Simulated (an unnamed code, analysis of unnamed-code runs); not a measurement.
# How often does P try the jump in CdP2 (Pna2_1)?

Aim: the prefactor of a hop in CdP2 (Pna2_1) (V_P hop (3.6 Å), charge 0) from the modes of the moving atom at the start and at the top of a path found beforehand. Model: a cell of 72 host atoms with 1 P taken out.

Program: the unnamed code. Level of theory: plane-wave PAW DFT, PBEsol; finite-difference force constants of the moving atom alone. Results are calculated unless marked as measured.

## (1) Set-up

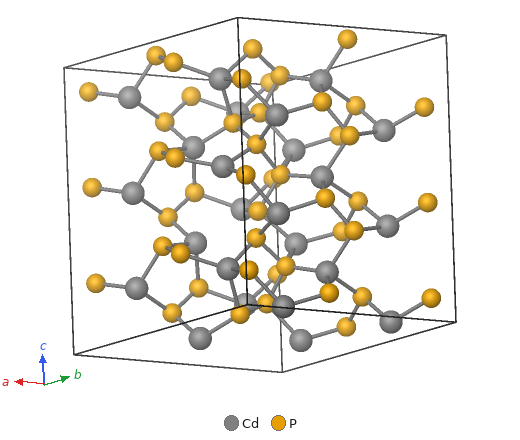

The starting structure, seen from a free direction (cadmium grey, phosphorus orange).

The cell holds 71 atoms: 24 Cd and 47 P. Its edges and angles: a = 11.234 Å, b = 11.234 Å, c = 15.470 Å, α = 90.0°, β = 90.0°, γ = 122.7°. It derives from CdP2 (space group Pna2_1). Nearest the centre at fractional (0.249, 0.250, 0.551): P37 at 1.12 Å, P42 at 1.58 Å, P62 at 2.61 Å, P39 at 2.82 Å, Cd32 at 2.99 Å, Cd30 at 3.29 Å, Cd27 at 3.40 Å, Cd31 at 3.44 Å.

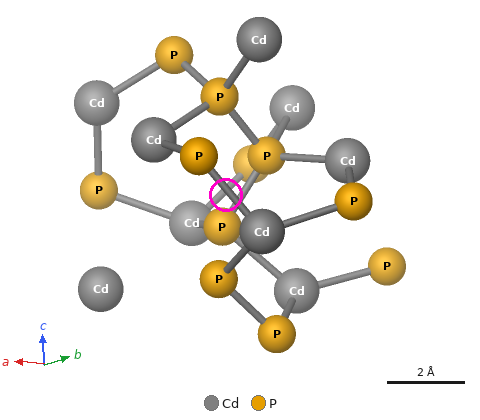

The atoms within 5 Å of the centre. A ring marks the middle of the ideal hop wherever no atom is near it. Bonds to atoms that aren't drawn are left out.

The cell's shortest repeat is 10.8 Å.

## (2) Vibrations of the moving atom at the start point

Harmonic transition-state theory takes the prefactor from the modes at the minimum and at the top. Only the moving atom is displaced, by 0.02 Å, which takes six displaced runs and a reference; the host's atoms are held.

File q0_M1.start.modes/input.yaml:

```yaml
crystal:
  lattice:
    - [9.85872905, 5.38505584, 0.0]
    - [-9.85872905, 5.38505584, 0.0]
    - [0.0, 0.0, 15.46973576]
  atoms:
    - { symbol: Cd, position: [0.37283131, 0.02844361, 0.08192538] }
    - { symbol: Cd, position: [0.87331039, 0.52665508, 0.08290078] }
    - { symbol: Cd, position: [0.12743537, 0.4736771, 0.24973965] }
    - { symbol: Cd, position: [0.62292495, 0.97199309, 0.25106974] }
    - { symbol: Cd, position: [0.47132114, 0.62588563, 0.08243177] }
    - { symbol: Cd, position: [0.97120749, 0.1257877, 0.08271216] }
    - { symbol: Cd, position: [0.02065127, 0.87574533, 0.24879761] }
    - { symbol: Cd, position: [0.5160107, 0.37057049, 0.25590835] }
    - { symbol: P, position: [0.36558505, 0.86445462, 0.19977018] }
    - { symbol: P, position: [0.86786192, 0.361902, 0.19978097] }
    - { symbol: P, position: [0.13192196, 0.64012464, 0.03247649] }
    - { symbol: P, position: [0.63137396, 0.13800758, 0.03254529] }
    - { symbol: P, position: [0.13669627, 0.13480242, 0.19933732] }
    - { symbol: P, position: [0.63415287, 0.6285536, 0.19911636] }
    - { symbol: P, position: [0.35955715, 0.36755125, 0.0323511] }
    - { symbol: P, position: [0.85939706, 0.86705152, 0.03223942] }
    - { symbol: P, position: [0.339191, 0.22047732, 0.13504592] }
    - { symbol: P, position: [0.83734296, 0.71860831, 0.1345731] }
    - { symbol: P, position: [0.16317246, 0.28203401, 0.30231812] }
    - { symbol: P, position: [0.65048803, 0.77381994, 0.3014245] }
    - { symbol: P, position: [0.27932494, 0.66185138, 0.13527078] }
    - { symbol: P, position: [0.77757269, 0.15815727, 0.1359718] }
    - { symbol: P, position: [0.2141927, 0.84162495, 0.30075051] }
    - { symbol: P, position: [0.71998376, 0.34456631, 0.30086313] }
    - { symbol: Cd, position: [0.37823726, 0.0263502, 0.4141324] }
    - { symbol: Cd, position: [0.87445867, 0.52777151, 0.41658409] }
    - { symbol: Cd, position: [0.13355042, 0.47101334, 0.58104856] }
    - { symbol: Cd, position: [0.62699042, 0.97449088, 0.58151189] }
    - { symbol: Cd, position: [0.46080512, 0.60212393, 0.41158983] }
    - { symbol: Cd, position: [0.97790269, 0.124823, 0.41838271] }
    - { symbol: Cd, position: [0.03291357, 0.89014752, 0.57688595] }
    - { symbol: Cd, position: [0.55265397, 0.40332231, 0.60448272] }
    - { symbol: P, position: [0.36762084, 0.86180625, 0.53350345] }
    - { symbol: P, position: [0.87360489, 0.36275979, 0.53201211] }
    - { symbol: P, position: [0.13157007, 0.64011266, 0.36569567] }
    - { symbol: P, position: [0.63560635, 0.14426408, 0.36683953] }
    - { symbol: P, position: [0.17479503, 0.14751419, 0.51720385] }
    - { symbol: P, position: [0.63827357, 0.63474264, 0.52969127] }
    - { symbol: P, position: [0.34666101, 0.33525178, 0.38002101] }
    - { symbol: P, position: [0.8542712, 0.86625439, 0.3651803] }
    - { symbol: P, position: [0.84189325, 0.72234733, 0.46678166] }
    - { symbol: P, position: [0.16203855, 0.26879689, 0.62376484] }
    - { symbol: P, position: [0.65846296, 0.7802669, 0.63368244] }
    - { symbol: P, position: [0.28270433, 0.66156455, 0.46587506] }
    - { symbol: P, position: [0.78302222, 0.16034833, 0.46777618] }
    - { symbol: P, position: [0.21587709, 0.83820621, 0.6335343] }
    - { symbol: P, position: [0.72636793, 0.33914181, 0.63484446] }
    - { symbol: Cd, position: [0.37117579, 0.02481507, 0.74770264] }
    - { symbol: Cd, position: [0.87728715, 0.52840605, 0.74957516] }
    - { symbol: Cd, position: [0.12670862, 0.47433407, 0.91661407] }
    - { symbol: Cd, position: [0.62711382, 0.97384064, 0.91564797] }
    - { symbol: Cd, position: [0.47322301, 0.62770049, 0.749511] }
    - { symbol: Cd, position: [0.9772969, 0.12975696, 0.74466592] }
    - { symbol: Cd, position: [0.02553278, 0.87494214, 0.91543888] }
    - { symbol: Cd, position: [0.52599801, 0.37419129, 0.91636936] }
    - { symbol: P, position: [0.3682983, 0.86261899, 0.86539376] }
    - { symbol: P, position: [0.86822274, 0.3617302, 0.86591236] }
    - { symbol: P, position: [0.13331838, 0.63576155, 0.69736443] }
    - { symbol: P, position: [0.63236086, 0.13680887, 0.69982116] }
    - { symbol: P, position: [0.13707618, 0.13248403, 0.86425405] }
    - { symbol: P, position: [0.63933684, 0.63209304, 0.86444012] }
    - { symbol: P, position: [0.35610627, 0.36704635, 0.70029681] }
    - { symbol: P, position: [0.86213697, 0.86983721, 0.69663143] }
    - { symbol: P, position: [0.34088626, 0.22025176, 0.80111582] }
    - { symbol: P, position: [0.84197614, 0.72216342, 0.79901663] }
    - { symbol: P, position: [0.15682916, 0.27858853, 0.9675317] }
    - { symbol: P, position: [0.65748973, 0.77847046, 0.96699813] }
    - { symbol: P, position: [0.27982426, 0.65952036, 0.80167863] }
    - { symbol: P, position: [0.78242294, 0.15949064, 0.80086841] }
    - { symbol: P, position: [0.21990818, 0.84232022, 0.96722018] }
    - { symbol: P, position: [0.71994838, 0.34068897, 0.96792015] }
  symmetry: { detect: false }
basis:
  ecutwfc: 420
  xc_grid: 2
hamiltonian:
  xc: pbesol
kpoints:
  mp_grid: { grid: [1, 1, 1], shift: [0.25, 0.25, 0.25] }
magnetization:
  spin_polarized: true
  initial_magnetization: 1
  spin_locking: { lock_magnetization: hard }
scf:
  occupations: { method: fixed }
  max_iter: 100
phonons:
  supercell: [1, 1, 1]
  displaced_sites: [41]
  amplitude: 0.02
```

Launch:

```console
> dft run input.yaml --threads 32 --pin off --max-ram 84787MiB --backend cuda --events-out ev --progress --plain --runs-dir out --max-vram 78GiB
```

Numbers of over 12 decimals in the logs are rounded to 6 here.

What it wrote:

```text
Engine: dft, aarch64-unknown-linux-gnu
[...]
Pseudopotential: Cd, paw, valence charge 20, recommended cutoff 420 eV (normal), Cd.paw
Pseudopotential: P, paw, valence charge 5, recommended cutoff 420 eV (normal), P.paw
Functional definition: PBEsol
[...]
Crystal: 71 atoms, lattice volume = 1642.571 Å³
Basis set: ecut = 420 eV, 32099 PW (Γ), exchange–correlation on 160×160×216 points (8 copies of the dense FFT grid, shifted against one another)
Bands: 430, of which v1, the nominal top of the filled ones, is band 358 counted from 1 (357 counted from 0)
[...]
k-points: 1
[...]
Functional: x = pbesol(κ = 0.804, μ = 0.123457), c = pbesol(β = 0.046)
SCF 1 converged in 11 iterations: F = -231206.009758 eV  dr2 = 3.75e-8
[...]
SCF iter   1: F=—  HF=-231205.991432 eV  |F-HF|=—  |Δ(HF+E_count)|=         —  Δρ=8.14e-7 (↑8.14e-7 ↓8.05e-7)  dr2=5.95e-8  dr2_m=4.83e-11  M=1.000 μB ∫|m|=1.087 μB  β_m=0.30  ethr=1.37e-7  ⟨swp⟩=5.0  [...]
[...]
spin=Collinear: Resta preconditioning applied to the charge; magnetization (m = ρ↑ − ρ↓) channel mixes plain (no charge-response kernel on spin).
SCF iter   2: F=—  HF=-231206.009758 eV  |F-HF|=—  |Δ(HF+E_count)|=   1.83e-2  Δρ=4.24e-7 (↑4.24e-7 ↓4.23e-7)  dr2=2.43e-8  dr2_m=5.77e-12  M=1.000 μB ∫|m|=1.087 μB  β_m=0.37  ethr=8.32e-12  ⟨swp⟩=5.0 [...]
[...]
SCF iter   5: F=-231206.009758 eV  HF=-231206.009758 eV  |F-HF|=8.73e-11  |Δ(HF+E_count)|=   1.54e-9  Δρ=6.67e-8 (↑6.67e-8 ↓6.61e-8)  dr2=2.38e-10  dr2_m=1.17e-12  M=1.000 μB ∫|m|=1.087 μB  ethr=1.00e [...]
SCF 2 converged in 5 iterations: F = -231206.009758 eV  dr2 = 2.38e-10
[...]
SCF 8 converged in 6 iterations: F = -231206.007571 eV  dr2 = 4.75e-11
SCF converged after 5 iterations
[...]
--- Phonons: 6 displaced members + reference (amplitude 0.02 Å, Σ member SCF iterations 45) ---
  symmetry images taken by strict's conditions (phonons.symmetry_images: auto; settled by no image being taken that strict refuses)
  force constants formed among 1 of 71 sites (P 41); the other 70 at rest. The modes move the named sites alone.
  the frequencies, the zero-point energy and the sums are of the block with the acoustic sum rule laid on its rows. Row sums over every site: 3.6e-5 eV/Å² at the most
  transpose residual: 2.6e-3 eV/Å²
  largest component of a force at the reference: 5.7e-3 eV/Å on a named site, 1.1e-2 eV/Å on a site at rest
  frequencies among the named sites at Γ of the cell (cm⁻¹): 266.79 325.82 342.77
  unstable modes among the named sites: 0
  frequencies as built, with no sum rule (cm⁻¹): 266.79 325.82 342.77
  zero-point energy: 0.057986 eV/cell   skipped modes (ω ≤ 0): 0
  not written: the harmonic force-constant file, the file of eigenvectors (these modes' are written with the force constants), the density of states and the dispersion, which are of every site
[...]
```

It took 6.8 s on 1 × NVIDIA GB200 with 32 threads of Arm Neoverse V2, shared host; peak memory 3.1 GiB.

Read from the output:

```
free energy                           : -231206.0098 eV
total moment                          : 1 μB
integral of the absolute spin density : 1.093 μB
spin contamination                    : 0.002025
frequencies of moving atom            : 266.8, 325.8, 342.8 cm⁻¹ (negative: imaginary)
```

The three modes are 267, 326 and 343 cm⁻¹: all real, a minimum for this atom with the others held.

## (3) Vibrations of the moving atom at the top of the path

The same at the top, where the mode along the path should be imaginary.

File q0_M1.top.modes/input.yaml:

```yaml
crystal:
  lattice:
    - [9.85872905, 5.38505584, 0.0]
    - [-9.85872905, 5.38505584, 0.0]
    - [0.0, 0.0, 15.46973576]
  atoms:
    - { symbol: Cd, position: [0.37691518, 0.02940016, 0.0814537] }
    - { symbol: Cd, position: [0.87402806, 0.52592318, 0.07899322] }
[... 16 atom lines left out ...]
    - { symbol: P, position: [0.14468477, 0.27345912, 0.29950032] }
[... 7 atom lines left out ...]
    - { symbol: Cd, position: [0.11967689, 0.47097764, 0.58078636] }
[... 1 atom line left out ...]
    - { symbol: Cd, position: [0.471914, 0.61705597, 0.41582857] }
    - { symbol: Cd, position: [0.96225556, 0.11716115, 0.41378098] }
    - { symbol: Cd, position: [0.02454773, 0.87575596, 0.58342071] }
    - { symbol: Cd, position: [0.52155742, 0.38236283, 0.60625685] }
[... 4 atom lines left out ...]
    - { symbol: P, position: [0.09358518, 0.13448787, 0.54922917] }
    - { symbol: P, position: [0.637971, 0.63111482, 0.5351761] }
    - { symbol: P, position: [0.34028106, 0.35050141, 0.37082833] }
[... 2 atom lines left out ...]
    - { symbol: P, position: [0.30066762, 0.30039702, 0.50965326] }
[... 10 atom lines left out ...]
    - { symbol: Cd, position: [1.02952684, 0.16578517, 0.72100194] }
[... 8 atom lines left out ...]
    - { symbol: P, position: [0.33086726, 0.35514313, 0.70971839] }
[... 8 atom lines left out ...]
    - { symbol: P, position: [0.72572365, 0.33797964, 0.96475562] }
  symmetry: { detect: false }
basis:
  ecutwfc: 420
  xc_grid: 2
hamiltonian:
  xc: pbesol
kpoints:
  mp_grid: { grid: [1, 1, 1], shift: [0.25, 0.25, 0.25] }
magnetization:
  spin_polarized: true
  initial_magnetization: 1
  spin_locking: { lock_magnetization: hard }
scf:
  occupations: { method: fixed }
  max_iter: 100
phonons:
  supercell: [1, 1, 1]
  displaced_sites: [41]
  amplitude: 0.02
```

What it wrote:

```text
[...]
Crystal: 71 atoms, lattice volume = 1642.571 Å³
Basis set: ecut = 420 eV, 32099 PW (Γ), exchange–correlation on 160×160×216 points (8 copies of the dense FFT grid, shifted against one another)
Bands: 430, of which v1, the nominal top of the filled ones, is band 358 counted from 1 (357 counted from 0)
[...]
k-points: 1
[...]
SCF 1 converged in 12 iterations: F = -231204.617286 eV  dr2 = 1.94e-8
[...]
SCF iter   1: F=—  HF=-231204.599889 eV  |F-HF|=—  |Δ(HF+E_count)|=         —  Δρ=7.28e-7 (↑7.22e-7 ↓7.28e-7)  dr2=4.83e-8  dr2_m=2.95e-11  M=1.000 μB ∫|m|=1.090 μB  β_m=0.30  ethr=1.65e-7  ⟨swp⟩=5.0  [...]
[...]
SCF iter   2: F=—  HF=-231204.617286 eV  |F-HF|=—  |Δ(HF+E_count)|=   1.74e-2  Δρ=2.57e-7 (↑2.54e-7 ↓2.57e-7)  dr2=9.04e-9  dr2_m=6.87e-12  M=1.000 μB ∫|m|=1.090 μB  β_m=0.31  ethr=6.75e-12  ⟨swp⟩=5.0 [...]
[...]
SCF iter   4: F=-231204.617286 eV  HF=-231204.617286 eV  |F-HF|=7.28e-10  |Δ(HF+E_count)|=   4.60e-9  Δρ=7.51e-8 (↑7.40e-8 ↓7.51e-8)  dr2=9.84e-10  dr2_m=2.07e-12  M=1.000 μB ∫|m|=1.090 μB  ethr=1.00e [...]
SCF 2 converged in 4 iterations: F = -231204.617286 eV  dr2 = 9.84e-10
[...]
SCF 7 converged in 10 iterations: F = -231204.615525 eV  dr2 = 2.32e-11
[...]
SCF 8 converged in 6 iterations: F = -231204.614690 eV  dr2 = 9.67e-11
SCF converged after 4 iterations
[...]
transpose residual: 2.7e-3 eV/Å²
[...]
frequencies among the named sites at Γ of the cell (cm⁻¹): -91.52 308.63 369.00
  unstable modes among the named sites: 1
  frequencies as built, with no sum rule (cm⁻¹): -91.52 308.63 369.00
  zero-point energy: 0.042007 eV/cell   skipped modes (ω ≤ 0): 1, of them read as no rigid motion or as one in doubt: 1 (1.000e0 modes/cell left out, lowest -91.52 cm⁻¹)
[...]
```

Elapsed: 7.7 s, on 1 × NVIDIA GB200 with 32 threads; peak memory 3.1 GiB; 32 s of CPU time.

This step gave:

* free energy: -231204.6173 eV
* total moment: 1 μB
* integral of the absolute spin density: 1.096 μB
* spin contamination: 0.002638
* frequencies of moving atom: -91.52, 308.6, 369.0 cm⁻¹ (negative: imaginary)

The three modes are 92i, 309 and 369 cm⁻¹: one imaginary, a saddle of first order for this atom with the others held.

## (4) Attempt frequency and hop rate

Analysis of the runs above: harmonic transition-state theory from the moving atom's modes alone (Vineyard), PBEsol.

It gives:

- attempt frequency: 7.843 THz

Table of hop rate by temperature:

| temperature (K) | hop rate (1/s) |
| --- | --- |
| 200 | 6.4e-23 |
| 300 | 3.2e-11 |
| 400 | 2.2e-5 |
| 600 | 15.8 |
| 800 | 13253 |
| 1000 | 7.5e5 |

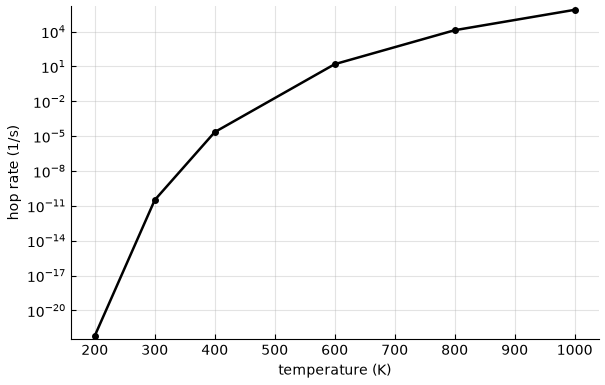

Hop rate, plotted against temperature.

## (5) Results

```
attempt frequency (attempt frequency and hop rate) : 7.84 THz
```

In words: The attempt frequency, the product of the three frequencies at the start over that of the two real ones at the top (Vineyard), is 7.8 THz. With the barrier of 1.39 eV it gives 1.6e+01 hops a second at 600 K along this one path; equivalent neighbouring sites multiply that. The host's atoms were held, though they move along the path too, so the prefactor is rough. What this leaves open: one k-point off the zone centre stands for the whole zone; PBEsol makes the gap too small and tends to spread out bound carriers; spin–orbit coupling, which can matter with heavy atoms, is left out.

[Logs are printed without paths, hosts, clocks, repeated set-up lines and the standing remarks that a program may print on its own settings, such as how far it seeks lower states.]

[Hosts, paths, dates, database ids (printed as entryN), source tags and the programs' standing remarks are cut or masked in the printed files.]
